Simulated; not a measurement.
# Cu: single-point calculation

Cu (Fm-3m, 1 atom in the cell), computed with DFT, PBE, paw_fr, spin-orbit coupling.

The structure was made by swapping elements on the sites of another compound; it need not be a known phase. Figures and captions count atoms from 1; the log counts them from 0 in places.

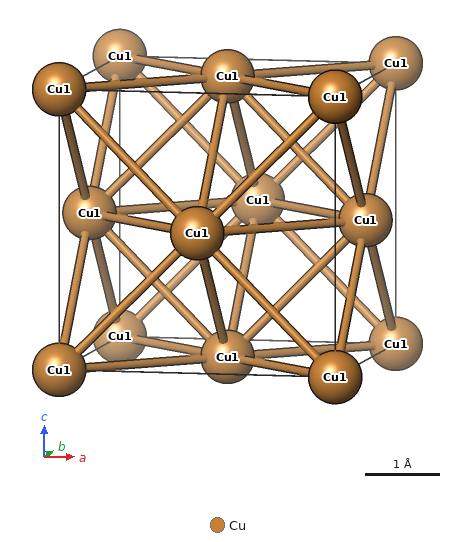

Fig. 1: The structure (ball-and-stick view of the cell 4 times as large as that of the calculation, set on its symmetry axes, seen slightly off an axis; atoms are numbered from 1 in the order of the input). Near neighbours in the crystal (not all of them lie inside the picture): Cu has 12 Cu at 2.71 Å.

The input:
```yaml
crystal:
  lattice:
    - [0.0, 1.9163571792, 1.9163571792]
    - [1.9163571792, 0.0, 1.9163571792]
    - [1.9163571792, 1.9163571792, 0.0]
  atoms:
    - { symbol: Cu, position: [0.0, 0.0, 0.0] }
basis:
  ecutwfc: 420
  xc_grid: 4
kpoints:
  mp_grid: { grid: [9, 9, 9] }
hamiltonian:
  xc: pbe
  pseudopotentials: { kind: paw_fr }
scf:
  occupations: { method: gaussian, width: 0.1 }
output:
  forces: true
  eigenvalues: true
  stress: true
magnetization:
  noncollinear: true
  spin_orbit: true
```

Hardware: 1 thread of an x86-64 CPU, shared host.

Command:
```bash
dft run input.yaml --threads 1 --pin off --max-ram 1331MiB --backend cpu --events-out ev --progress --plain --runs-dir out
```

Log:
```
Engine: dft, x86_64-unknown-linux-gnu
Pseudopotentials: kind: paw_fr
Pseudopotential: Cu, paw_fr, valence charge 19, recommended cutoff 420 eV (normal), Cu.paw#standard-fr
Functional definition: PBE
  parameter kappa = 0.804
  parameter beta = 0.06672455060314922
  exchange = pbe_x(kappa = kappa, mu = beta*pi^2/3)
  correlation = pbe_c(beta = beta)
non-collinear run that drives no moment, with spin-orbit: no starting moment large enough to seed its density (crystal.atoms[].spin), no starting occupations that ask for one, no magnetisation constraint and no magnetic field, so the semilocal B_xc is pinned to zero
Crystal: 1 atoms, lattice volume = 14.075 Å³
Basis set: ecut = 420 eV, 283 PW (Γ), exchange–correlation on 80×80×80 points (64 copies of the dense FFT grid, shifted against one another)
Bands: 28, of which v1, the nominal top of the filled ones, is band 19 counted from 1 (18 counted from 0)
Symmetry: 48 space group operations + 48 with time reversal
Magnetic group: BNS 225.117 (UNI 1619), of the structure as read, at distance tolerance 2.4e-5 Å
k-points: 35 of 729
Projection manifold: j_resolved (fully-relativistic pseudo-atomic orbitals)
Non-local potential: Cu, projectors of the file, l = 0: 3, l = 1: 4, l = 2: 6, l = 3: 2
PAW form: soft (Blöchl's): semilocal exchange-correlation on the pseudo side does not see the compensation charge
PAW one-centre angular grid: Cu, 590 points (default); XC on 64 Gauss nodes
Initial density: superposition of atomic densities (chi_scale 0.1, normalization cell)
Initial wavefunctions: pseudopotential atomic-orbital guess
Functional: x = pbe(κ = 0.804, μ = 0.2195149727645171), c = pbe(β = 0.06672455060314922)
SCF iter   1: F=—  HF=-6626.236181 eV  |F-HF|=—  |Δ(HF+E_count)|=         —  Δρ=2.31e-1  dr2=4.84e0  dr2_m=0.00e0 (ungated)  ethr=3.10e-3  |M|=0.00e0 ∫|m|=0.00e0 μB  |m|>n=0.0e0 m-floor=0.0e0 τ_xc=0.0e0  β_m=0.30  ⟨swp⟩=6.4  Hψ=2235  notcnv=0  defer=12
preconditioner: auto → none  [insulator: Δε(μ)=0.216 eV  Ē_g=13.958 eV  σ=0.100 eV  W_gap=0.85  n_scr=8 (ndim 8)  ℏωp=32.8 eV  f_vac=0.000  D(μ)=0.42/eV (n_scr^D=0)  ε∞_Penn≈6.5]
SCF iter   2: F=—  HF=-6625.734632 eV  |F-HF|=—  |Δ(HF+E_count)|=   5.02e-1  Δρ=1.00e-1  dr2=6.53e-1  dr2_m=0.00e0 (ungated)  ethr=3.10e-3  |M|=0.00e0 ∫|m|=0.00e0 μB  |m|>n=0.0e0 m-floor=0.0e0 τ_xc=0.0e0  β_m=0.26  ⟨swp⟩=2.9  Hψ=1133  notcnv=0  defer=104
SCF iter   3: F=—  HF=-6625.456813 eV  |F-HF|=—  |Δ(HF+E_count)|=   2.78e-1  Δρ=1.59e-2  dr2=3.53e-2  dr2_m=0.00e0 (ungated)  ethr=3.10e-3  |M|=0.00e0 ∫|m|=0.00e0 μB  |m|>n=0.0e0 m-floor=0.0e0 τ_xc=0.0e0  β_m=0.43  ⟨swp⟩=2.2  Hψ=882  notcnv=0  defer=108
SCF iter   4: F=—  HF=-6625.438378 eV  |F-HF|=—  |Δ(HF+E_count)|=   1.84e-2  Δρ=1.14e-2  dr2=1.36e-2  dr2_m=0.00e0 (ungated)  ethr=1.86e-4  |M|=0.00e0 ∫|m|=0.00e0 μB  |m|>n=0.0e0 m-floor=0.0e0 τ_xc=0.0e0  β_m=0.63  ⟨swp⟩=2.3  Hψ=867  notcnv=0  defer=108
SCF iter   5: F=—  HF=-6625.435906 eV  |F-HF|=—  |Δ(HF+E_count)|=   2.47e-3  Δρ=8.24e-4  dr2=3.32e-5  dr2_m=0.00e0 (ungated)  ethr=7.17e-5  |M|=0.00e0 ∫|m|=0.00e0 μB  |m|>n=0.0e0 m-floor=0.0e0 τ_xc=0.0e0  β_m=0.81  ⟨swp⟩=2.1  Hψ=558  notcnv=0  defer=108
SCF iter   6: F=—  HF=-6625.435921 eV  |F-HF|=—  |Δ(HF+E_count)|=   1.44e-5  Δρ=5.27e-4  dr2=2.36e-5  dr2_m=0.00e0 (ungated)  ethr=1.75e-7  |M|=0.00e0 ∫|m|=0.00e0 μB  |m|>n=0.0e0 m-floor=0.0e0 τ_xc=0.0e0  β_m=0.91  ⟨swp⟩=2.3  Hψ=644  notcnv=0  defer=108
SCF iter   7: F=-6625.435917 eV  HF=-6625.435917 eV  |F-HF|=5.32e-8  |Δ(HF+E_count)|=   3.85e-6  Δρ=2.96e-5  dr2=7.81e-8  dr2_m=0.00e0 (ungated)  ethr=5.26e-10  |M|=0.00e0 ∫|m|=0.00e0 μB  |m|>n=0.0e0 m-floor=0.0e0 τ_xc=0.0e0  ⟨swp⟩=7.8  Hψ=2467  notcnv=0
SCF 1 converged in 7 iterations: F = -6625.435917 eV  dr2 = 7.81e-8
  greatest PAW one-centre occupation: 1.000 electrons in one spin orbital (limit 2), on the Cu atom at site 0 (counted from 0), in its partial waves of l = 0
```

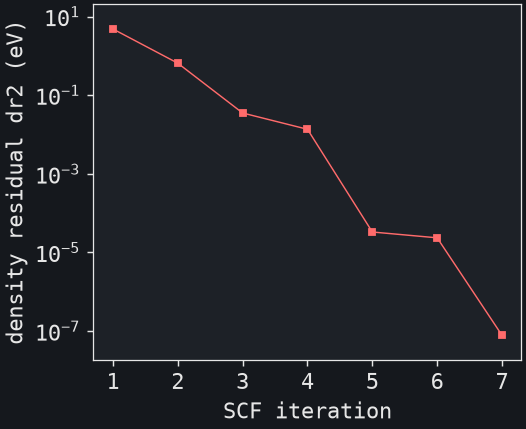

Fig. 2: Convergence of the self-consistent field: density residual dr2 against the SCF iteration. The residual falls at every step.

```
SCF converged after 7 iterations
Magnetization: |M| = 0.0000 μB,  M = (+0.0000, +0.0000, +0.0000) μB
Absolute magnetization: 0.0000 μB (∫|m|)
  site 0: m = (+0.0000, +0.0000, +0.0000) μB, |m| = 0.0000 μB  (R = 1.12 Å)
Free energy (F): -6625.435917 eV
Harris-Foulkes:  -6625.435917 eV  (|F-HF|=5.32e-8)
Internal energy: -6625.435342 eV  (E = F + TS)
E sigma→0 (E₀):  -6625.435629 eV
Entropy (-TS):   -0.000575 eV (-0.575 meV/atom)
Fermi energy:    13.537903 eV
--- Per-component energies (eV) ---
  E_band       = -416.918844
  E_kinetic    = 298.161851
  E_local      = -4368.096097  (includes V_loc(G=0)·N_el)
  E_nonlocal   = 391.701097
  E_hartree    = 1915.585073
  E_xc         = -88.134455
  E_vxc        = -113.625421  (∫ρ·V_xc dr)
  E_paw        = -1665.451848  (= ΣΔE_a)
  E_vpaw       = -456.206036  (= ΣTr[D̂ρ^β])
  E_aug_tail   = 0.000246  (compensation charges beyond the density's cutoff)
  E_ewald      = -3109.201208
  E_smearing   = -0.000575  (= −TS)
  E_closure    = 0.000000  (closes the sum)
  Σ components = -6625.435917   (vs F -6625.435917, Δ=0.00e0)
--- Forces (eV/Å), atoms counted from 1 ---
  atom   1  Cu     0.00000000     0.00000000    -0.00000000
  max |Σ_I F_I| component: 2.47e-29 eV/Å
--- Stress (GPa, compression-positive) ---
      -15.289944      -0.000000      -0.000000
        0.000000     -15.289944       0.000000
       -0.000000      -0.000000     -15.289944
  P = ⅓ Tr σ = -15.2899 GPa (-152.899 kbar)
--- Band table (eV; the first three rows and the last of 35) ---
  k-point 0: bands = ["-98.8678", "-98.8678", "-57.9752", "-57.9752", "-55.3765", "-55.3765", "-55.3765", "-55.3765", "5.1639", "5.1639", "10.7053", "10.7053", "10.7053", "10.7053", "10.8976", "10.8976", "11.4473", "11.4473", "11.4473", "11.4473", "34.4872", "34.4872", "35.4976", "35.4976", "35.8151", "35.8151", "35.8151", "35.8151"]
  k-point 1: bands = ["-98.8671", "-98.8671", "-57.9776", "-57.9776", "-55.3812", "-55.3812", "-55.3775", "-55.3775", "5.5587", "5.5587", "10.6755", "10.6755", "10.7483", "10.7483", "10.9366", "10.9366", "11.4123", "11.4123", "11.4462", "11.4462", "30.8672", "30.8672", "34.6599", "34.6599", "34.7827", "34.7827", "34.8533", "34.8533"]
  k-point 2: bands = ["-98.8655", "-98.8655", "-57.9838", "-57.9838", "-55.3931", "-55.3931", "-55.3801", "-55.3801", "6.6874", "6.6874", "10.5857", "10.5857", "10.7879", "10.7879", "11.0240", "11.0240", "11.4132", "11.4132", "11.5212", "11.5212", "25.5860", "25.5860", "33.6008", "33.6008", "33.7492", "33.7492", "34.3232", "34.3232"]
  k-point 34: bands = ["-98.8603", "-98.8603", "-58.0022", "-58.0022", "-55.4142", "-55.4142", "-55.4023", "-55.4023", "9.9513", "9.9513", "10.2562", "10.2562", "10.5218", "10.5218", "11.4329", "11.4329", "11.9306", "11.9306", "16.9472", "16.9472", "19.7594", "19.7594", "21.1525", "21.1525", "21.9187", "21.9187", "37.5796", "37.5796"]
```

Results in brief:

| quantity | value |
| --- | --- |
| outcome | converged |
| space group (tolerance 0.01 Å) | Fm-3m (225) |
| electrons treated | 19 |
| free energy | −6625.4359 eV |
| Fermi energy | 13.538 eV |
| gap on the k-point mesh | none (metallic) |
| net moment of the cell | 0.00 μB |
| integrated absolute moment | 0.00 μB |
| pressure | −15.29 GPa |
| largest force (length of the vector) | under 0.001 eV/Å |
| wall time | 5.2 s |
| peak memory | 0.35 GiB |

Notes:

Settings chosen away from the usual ones: hamiltonian.pseudopotentials set to {"kind": "paw_fr"}; magnetization set to {"noncollinear": true, "spin_orbit": true}; basis.xc_grid set to 4; kpoints.mp_grid.grid set to [9, 9, 9] (from [18, 18, 18]). These settings are looser than, or depart from, a standard set-up, so the numbers are not reference values for this system.
